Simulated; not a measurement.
# CoSi2 (Fm-3m): phonon-mediated transition temperature, part 2 of 2

Each step names its level of theory.

So far, log mean phonon energy ħω_log (meV): step 2 (coupling and resistivity: PseudoDojo files, PBE PseudoDojo norm-conserving) 25.3; step 3 (coupling and resistivity: finite displacements, PBE) 25.3.

## (4) Coupling and resistivity: r2SCAN at its own relaxed cell

The functional sets the lattice constant, the bands and the force constants.

This step: DFT r2SCAN, scalar-relativistic, plane waves, PAW; PAW set soft_1.

input.yaml

```yaml
crystal:
  lattice:
    - [0.0, 2.6573068899, 2.6573068899]
    - [2.6573068899, 0.0, 2.6573068899]
    - [2.6573068899, 2.6573068899, 0.0]
  atoms:
    - { symbol: Co, position: [0.0, 0.0, 0.0] }
    - { symbol: Si, position: [0.25, 0.25, 0.25] }
    - { symbol: Si, position: [0.75, 0.75, 0.75] }
kpoints:
  mp_grid: { grid: [9, 9, 9] }
hamiltonian:
  xc: r2scan
  pseudopotentials: { kind: paw, paw: { folder: soft_1 } }
scf:
  occupations: { method: methfessel_paxton, width: 0.2 }
output:
  eigenvalues: true
phonons:
  method: dfpt
  qmesh: [3, 3, 3]
  temperatures: { t_max: 1000, t_step: 50 }
  qpath:
    path:
      - [[0.0, 0.0, 0.0], [0.5, 0.0, 0.5], [0.625, 0.25, 0.625]]
      - [[0.375, 0.375, 0.75], [0.0, 0.0, 0.0], [0.5, 0.5, 0.5], [0.5, 0.25, 0.75], [0.5, 0.0, 0.5]]
    npoints: 6
  electrical_resistivity:
    mesh: [16, 16, 16]
    temperatures: [20.0, 50.0, 80.0, 100.0, 150.0, 200.0, 273.0, 300.0, 400.0, 500.0, 600.0, 800.0]
  superconductivity: { mesh: [16, 16, 16], eliashberg_equations: false }
```

Started as:

```sh
$ dft run input.yaml --threads 16 --pin off --max-ram 92160MiB --backend cuda --events-out ev --progress --plain --runs-dir out --max-vram 78GiB
```

Numbers of over 12 decimals in the logs are rounded to 6 here.

What it wrote:

```text
[...]
Crystal: 3 atoms, lattice volume = 37.528 Å³
Basis set: ecut = 500 eV, 941 PW (Γ), exchange–correlation on 150×150×150 points (125 copies of the dense FFT grid, shifted against one another)
Bands: 17, of which v1, the nominal top of the filled ones, is band 13 counted from 1 (12 counted from 0)
Symmetry: 48 space group operations
k-points: 125 of 729 (irreducible under 4 space group operations, time reversal used)
[...]
SCF iter   1: F=—  HF=-6411.930139 eV  |F-HF|=—  |Δ(HF+E_count)|=         —  Δρ=1.61e-1  dr2=1.02e1  dr2_τ=1.77e-1  ethr=3.10e-3  ⟨swp⟩=5.1  Hψ=11114  notcnv=0
[...]
SCF iter   2: F=—  HF=-6420.226858 eV  |F-HF|=—  |Δ(HF+E_count)|=    8.30e0  S|Δr|=    0.00e0  Δρ=5.56e-1  dr2=9.07e1  dr2_τ=7.57e-1  ethr=3.10e-3  ⟨swp⟩=4.0  Hψ=6544  notcnv=0  recentre
[...]
SCF iter  12: F=-6410.883094 eV  HF=-6410.883094 eV  |F-HF|=4.55e-12  |Δ(HF+E_count)|=  1.00e-11  S|Δr|=    0.00e0  Δρ=9.90e-8  dr2=2.59e-12  dr2_τ=2.27e-14  ethr=1.00e-12  ⟨swp⟩=5.1  Hψ=11293  notcnv=0
SCF 1 converged in 12 iterations: F = -6410.883094 eV  dr2 = 2.59e-12
[...]
DFPT response loops at Γ: preconditioner auto → Kerker (q_TF=auto, 2.550 Å⁻¹) (partly filled bands, converged f_vac=0.000); β = 1.00, the filter's whole step (`scf.mixing.beta` (0.50) is not read by the response loops under this deck's `scf.mixing.preconditioner`; to damp them name `kerker` or `kerker_dos`, under which they read `scf.mixing.beta`, and type it under 1.00, their step now; both keys bind the ground state too); Broyden in place of MSR1
[...]
NSCF: frozen V_eff on 35 k-points, pencils in batches of 32, up to order 68
[...]
NSCF: frozen V_eff on 810 k-points
[...]
k-points: 35 of 729
[...]
SCF 2 converged in 12 iterations: F = -6410.883094 eV  dr2 = 2.26e-12
[...]
SCF converged after 12 iterations
[...]
vibrations of 27 cells: unjudged by the run; compare a larger repeat
[...]
--- Superconductivity: potentials and phonons of a 3×3×3 supercell ---
[...]
mesh         λ    ħω_log (meV)  μ* declared at (meV)
       16×16×16    0.3828          27.624               33.639
          8×8×8    0.4016          27.790               33.665
          4×4×4    0.3346          29.232               34.580
  λ by the species' shares of the modes' patterns: Co 0.1556, Si 0.2272
[...]
0.08      1.682         1.710             -             -             -             -              -
      0.10      1.037         1.052             -             -             -             -              -
      0.12      0.577         0.585             -             -             -             -              -
      0.13      0.410         0.415             -             -             -             -              -
      0.14      0.279         0.283             -             -             -             -              -
      0.16      0.111         0.113             -             -             -             -              -
      0.20      0.006         0.007             -             -             -             -              -
[...]
vibrations of 27 cells: unjudged by the run; compare a larger repeat
[...]
```

The job ended after 70 s (1 × NVIDIA GB200 with 16 threads of Arm Neoverse V2, shared host; peak memory 3.2 GiB).

Numbers from this step:

- volume per atom: 12.51 Å³/atom
- zero-point energy: 0.1630 eV/cell
- highest frequency, solved or plainly interpolated: 396.9 cm⁻¹
- Debye temperature (second moment): 566 K
- resistivity at 300 K: 8.972 μΩ cm
- coupling constant λ: 0.3828
- density of states at the Fermi level: 0.4791 states/eV a spin and cell
- log mean phonon energy ħω_log: 27.62 meV
- transport coupling constant λ_tr: 0.3702, 0.3702, 0.3702 (xx, yy, zz)
- Drude plasma energy: 6.518, 6.518, 6.518 eV (xx, yy, zz)
- resistivity times mean free path: 9.413, 9.413, 9.413 × 10⁻¹⁶ Ω m² (xx, yy, zz)
- second-moment phonon energy ħω₂: 33.64 meV

Transition temperatures:

| μ* | McMillan Tc (K) | Allen–Dynes Tc (K) |
| --- | --- | --- |
| 0.08 | 1.68 | 1.71 |
| 0.1 | 1.04 | 1.05 |
| 0.12 | 0.577 | 0.585 |
| 0.13 | 0.41 | 0.415 |
| 0.14 | 0.279 | 0.283 |
| 0.16 | 0.111 | 0.113 |
| 0.2 | 0.00647 | 0.00653 |

The Eliashberg function α²F has structure finer than the step of the table below, so its rows give means over 2 meV, whole bins alone (the curve runs from 0.192 to 49.1 meV). Peaks (meV: height): α²F 41.4: 0.327, 47.5: 0.894, 48.7: 0.940; α²F tr 21.7: 0.162, 34.8: 0.247, 47.5: 0.938, 48.7: 0.859.

The Eliashberg function α²F by phonon energy; means over each step:

| phonon energy (meV) | α²F | α²F tr |
| --- | --- | --- |
| 2 | 1.5e-4 | 1.5e-5 |
| 4 | 0.00180 | 3.8e-4 |
| 6 | 0.00531 | 0.00139 |
| 8 | 0.0121 | 0.00389 |
| 10 | 0.0235 | 0.00912 |
| 12 | 0.0367 | 0.0186 |
| 14 | 0.0524 | 0.0359 |
| 16 | 0.0789 | 0.0703 |
| 18 | 0.105 | 0.111 |
| 20 | 0.121 | 0.145 |
| 22 | 0.127 | 0.161 |
| 24 | 0.106 | 0.131 |
| 26 | 0.0708 | 0.0840 |
| 28 | 0.0607 | 0.0731 |
| 30 | 0.0280 | 0.0335 |
| 32 | 0.0605 | 0.0855 |
| 34 | 0.139 | 0.190 |
| 36 | 0.171 | 0.203 |
| 38 | 0.215 | 0.195 |
| 40 | 0.266 | 0.197 |
| 42 | 0.196 | 0.132 |
| 44 | 0.0970 | 0.0906 |
| 46 | 0.252 | 0.233 |
| 48 | 0.707 | 0.685 |

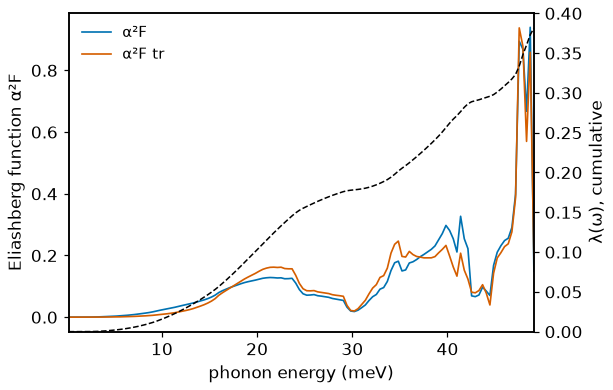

Eliashberg function α²F, plotted against phonon energy. The dashed line is the running λ.

The Eliashberg function α²F has structure finer than the step of the table below, so its rows give means over 2 meV, whole bins alone (the curve runs from 0.192 to 49.1 meV). Peaks (meV: height): α²F 41.4: 0.327, 47.5: 0.894, 48.7: 0.940; Co 23.7: 0.0889, 33.7: 0.0706, 48.7: 0.199; Si 41.4: 0.311, 47.5: 0.744, 48.7: 0.741.

Eliashberg function α²F against phonon energy; means over each step:

| phonon energy (meV) | α²F | Co | Si |
| --- | --- | --- | --- |
| 2 | 1.5e-4 | 7.5e-5 | 7.5e-5 |
| 4 | 0.00180 | 9.4e-4 | 8.8e-4 |
| 6 | 0.00531 | 0.00280 | 0.00252 |
| 8 | 0.0121 | 0.00661 | 0.00556 |
| 10 | 0.0235 | 0.0131 | 0.0104 |
| 12 | 0.0367 | 0.0212 | 0.0156 |
| 14 | 0.0524 | 0.0313 | 0.0211 |
| 16 | 0.0789 | 0.0492 | 0.0296 |
| 18 | 0.105 | 0.0678 | 0.0371 |
| 20 | 0.121 | 0.0808 | 0.0406 |
| 22 | 0.127 | 0.0873 | 0.0400 |
| 24 | 0.106 | 0.0745 | 0.0317 |
| 26 | 0.0708 | 0.0499 | 0.0208 |
| 28 | 0.0607 | 0.0440 | 0.0166 |
| 30 | 0.0280 | 0.0203 | 0.00771 |
| 32 | 0.0605 | 0.0453 | 0.0152 |
| 34 | 0.139 | 0.0522 | 0.0872 |
| 36 | 0.171 | 0.0214 | 0.150 |
| 38 | 0.215 | 0.0216 | 0.194 |
| 40 | 0.266 | 0.0204 | 0.245 |
| 42 | 0.196 | 0.0113 | 0.185 |
| 44 | 0.0970 | 0.0218 | 0.0752 |
| 46 | 0.252 | 0.0672 | 0.184 |
| 48 | 0.707 | 0.141 | 0.565 |

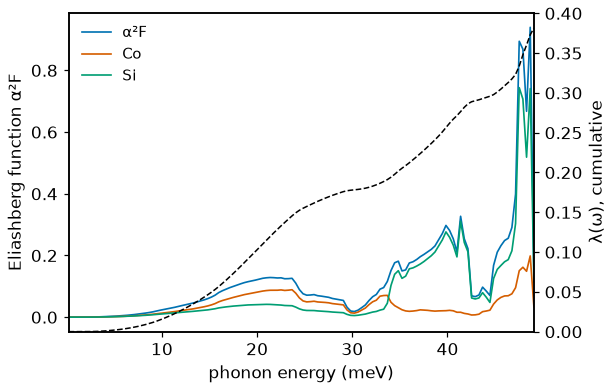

Eliashberg function α²F against phonon energy. The dashed line is the running λ.

## (5) Summary of results

```yaml
meshes: q 3×3×3, k 9×9×9, scattering 16×16×16
coupling_constant_lambda: 0.383
log_mean_phonon_energy_omega_log: 27.6 meV
allen_dynes_tc_at_mu_star_0p1: 1.05 K
allen_dynes_tc_at_mu_star_0p13: 0.415 K
```

What this shows: In the last run (r2SCAN, q 3×3×3, k 9×9×9, scattering 16×16×16), with λ = 0.38 and ħω_log = 27.6 meV, Tc at μ* = 0.13 is 0.41 K by McMillan's formula and 0.41 K by Allen and Dynes's. Raising μ* from 0.10 to 0.16 lowers the Allen–Dynes value from 1.1 to 0.11 K. By the run's own test λ is not converged in the fine mesh: it moves by 5 % between the two finest. The run's transport test calls it not converged in the mesh; ρ(300 K) moves by 9 % in the component that moves most. The runs are not spin-polarised; where the real material orders magnetically, these values do not describe it. Over the runs, λ takes the values 0.395, 0.398 and 0.383, in the order shown. μ* is a typed number, phonons are harmonic, and spin fluctuations are left out; at μ* = 0.13 McMillan's formula turns 1 % in λ into about 8.5 % in Tc.

[Logs are printed without paths, hosts, clocks, repeated set-up lines and the standing remarks that a program may print on its own settings, such as how far it seeks lower states.]

[Hosts, paths, dates, database ids (printed as entryN), source tags and the programs' standing remarks are cut or masked in the printed files.]
